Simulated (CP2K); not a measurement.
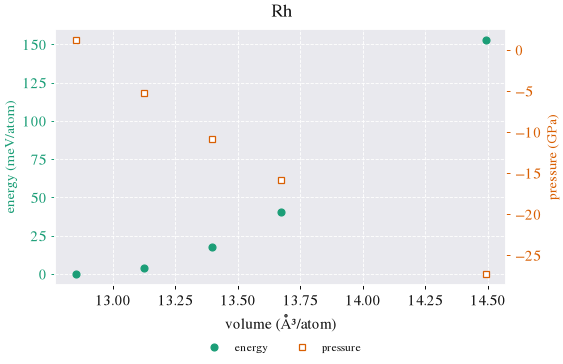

The figure shows the energy and pressure against volume for Rh, space group Fm-3m (No. 225).

Cell as given: a = 2.684 Å, b = 2.684 Å, c = 2.684 Å, α = 60.00°, β = 60.00°, γ = 60.00°; 1 atom.

Computed with CP2K 2026.2: DFT in Gaussian orbitals with a plane-wave density, no spin polarisation; energies at scaled volumes of the given cell, shape and fractions fixed, counted from the fit's minimum, third-order Birch-Murnaghan fit. Level: LDA.

| setting | value |
| --- | --- |
| k mesh | 12×12×12 |
| occupations | Fermi–Dirac |
| smearing width | 0.05 eV |
| potentials | GTH PADE with UZH TZVP basis |
| density cutoff | 6123 eV |
| program settings | ngrids 5, basis sets Rh TZVP-MOLOPT-PBE-GTH-q17, cutoff ry 450 Ry, rel cutoff ry 60 Ry |

The points at volume 13.94 Å³/atom and 14.22 Å³/atom are left out of the plot. What values does the calculation give there?

| volume (Å³/atom) | energy (meV/atom) | pressure (GPa) |
| --- | --- | --- |
| 13.94 | 71 | −20.11 |
| 14.22 | 109 | −23.91 |

Limits of the calculation: the fit and the printed pressures don't fully agree, or the minimum lies near the end of the range.

Run time: the LDA equation of state behind this took 35 min (wall time) on one thread of Intel Xeon Platinum 8259CL (Skylake/Cascade Lake). The host was shared with other jobs, which can slow a run.
